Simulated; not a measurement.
# The crystal structure of ZrIr

ZrIr, cubic, space group Pm3̄m (No. 221), a = 3.267 Å. Cell and atoms were relaxed with PBEsol.

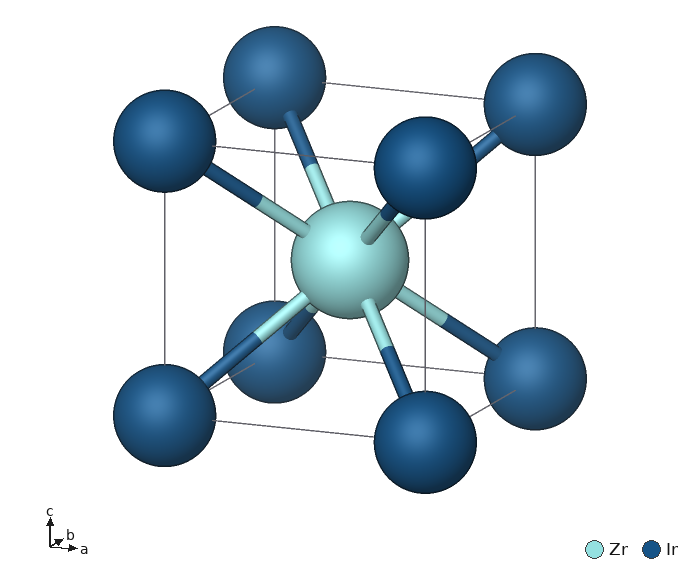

The frame is the conventional cell.

Around each Zr lie eight Ir and six Zr, eight at 2.83 Å and six at 3.27 Å. Each Ir has eight Zr neighbours, 2.83 Å away, at the corners of a regular cube.

With 1 formula unit in a cell of 34.9 Å³ the density is 13.50 g/cm³.

Run time: 1.7 s on 4 threads of Arm Neoverse V2, shared host (cell relaxation, PBEsol, ZrIr, 2 atoms, k-mesh 12×12×12, cutoff 420 eV).
